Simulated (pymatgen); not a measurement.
# OF₂: powder lines when the lattice is scaled

OF₂ in the orthorhombic space group Pnma, a = 9.581 Å, b = 3.150 Å and c = 5.411 Å (computed by DFT). Kinematic patterns for X-rays of 0.5 Å, computed for this cell and for copies with all axes scaled by −2.0 % and +0.5 %.

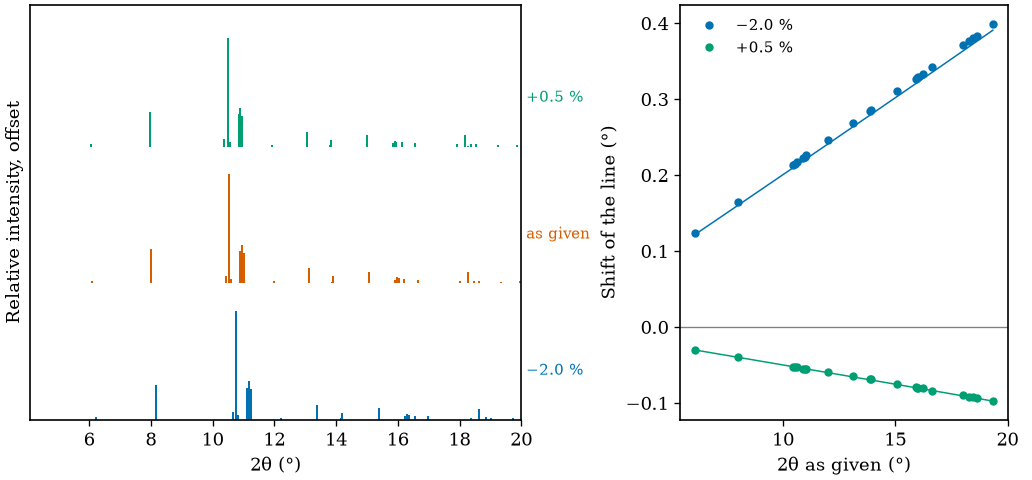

When every axis shrinks by 2.0 %, (101) at 6.08° moves by 0.12° and (213) at 19.35° by 0.40°. Differentiating Bragg's law gives Δ(2θ) = −2 tan θ · Δd/d (the curves on the right), so the same strain shifts lines at high angles most. That's why lattice constants are best taken from them. The structure is taken as given: this run doesn't tell whether it is the form that the compound takes at room conditions.

Measured cost of the runs behind these results (pymatgen, X-ray powder pattern, OF2): 3 runs, 1.3 to 1.4 s each, on 1 thread of Arm Neoverse V2, shared host.
